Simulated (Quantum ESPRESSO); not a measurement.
# Vibrational modes of PtS₂

PtS₂ in the trigonal space group P3̄m1, with a = 3.559 Å and c = 4.539 Å. The arrows show how the atoms move in two of the vibrations at the zone centre; half a period later all arrows turn round. Modes computed with LDA in Quantum ESPRESSO by linear response (a plane-wave cutoff of 1143 eV and 15 × 15 × 10 k-points), at the computed lattice constants.

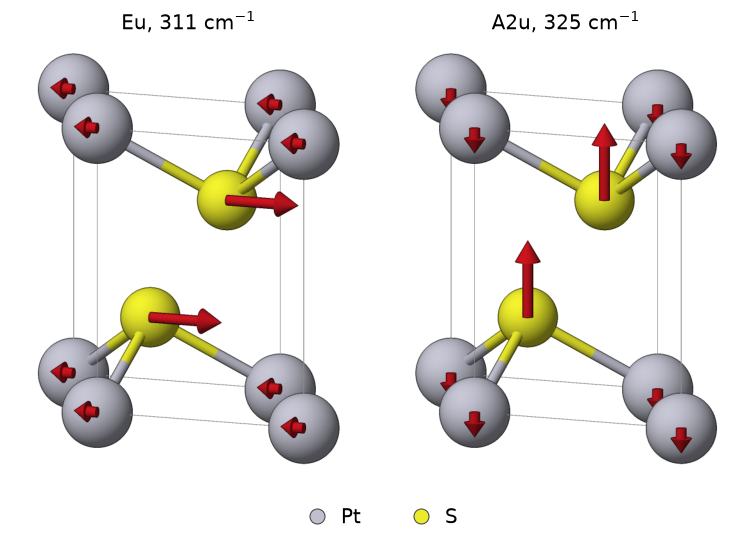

- The Eu mode at 311 cm⁻¹ is twofold, so the motion can also point elsewhere; in it S has 75 % of the kinetic energy.
- The A2u mode at 325 cm⁻¹: S has 75 % of the kinetic energy.

Measured cost of this study's runs, whether or not they are used above (LDA, PtS2, 3 atoms, k-mesh 15×15×10, cutoff 84 Ry), all on 16 MPI ranks of Arm Neoverse V2, shared host:

| program | run | wall time |
| --- | --- | --- |
| Quantum ESPRESSO's pw.x | SCF | 30 s |
| Quantum ESPRESSO's ph.x | phonons by linear response | 13 min |

Each time is that of one step. Some steps read the files of earlier runs, which need not all be listed here.

[This study's Quantum ESPRESSO runs used a patched development version (8.0dev).]
